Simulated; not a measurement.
# Te on the O site in La₂O₃: how the atoms around it move

Te on the O site in La₂O₃, a crystal with space group P3̄m1: charge state +1, in a supercell of 90 atoms whose total spin moment was set to 1 μB. The atoms were relaxed with PBEsol.

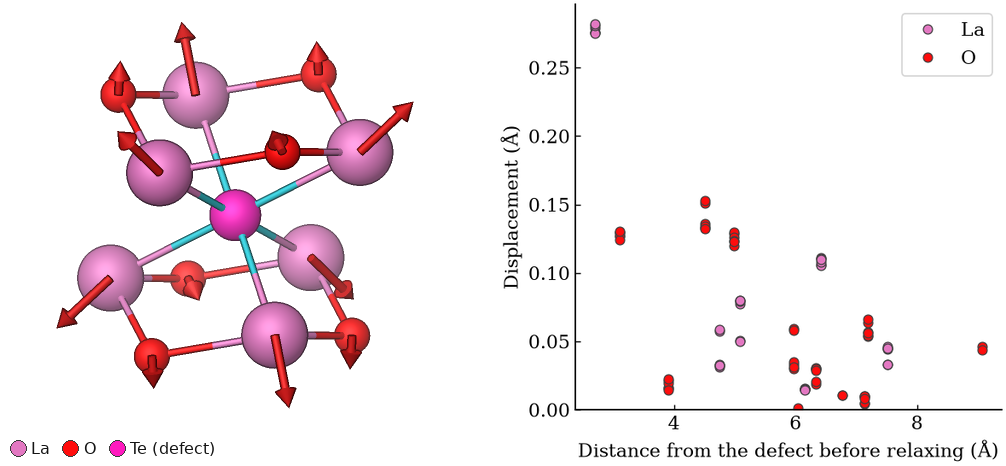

Left: the surroundings of the defect before relaxing, with arrows 5 times as long as the displacements. Right: how far each other atom moves.

The nearest neighbours of the Te atom are six La. Their distance from it grows from 2.70 to 2.96 Å on average. Two O from farther out come as near as that, 3.05 Å away. The largest displacement of another atom is 0.28 Å; beyond 5.9 Å, half the shortest distance between a defect and its periodic image, no atom moves by more than 0.12 Å.

Measured cost: 20 min on 4 threads of Arm Neoverse V1, shared host (relaxation of atoms, PBEsol, spin-polarised, La36TeO53, 90 atoms, charge +1, k-mesh 1×1×1, cutoff 420 eV).
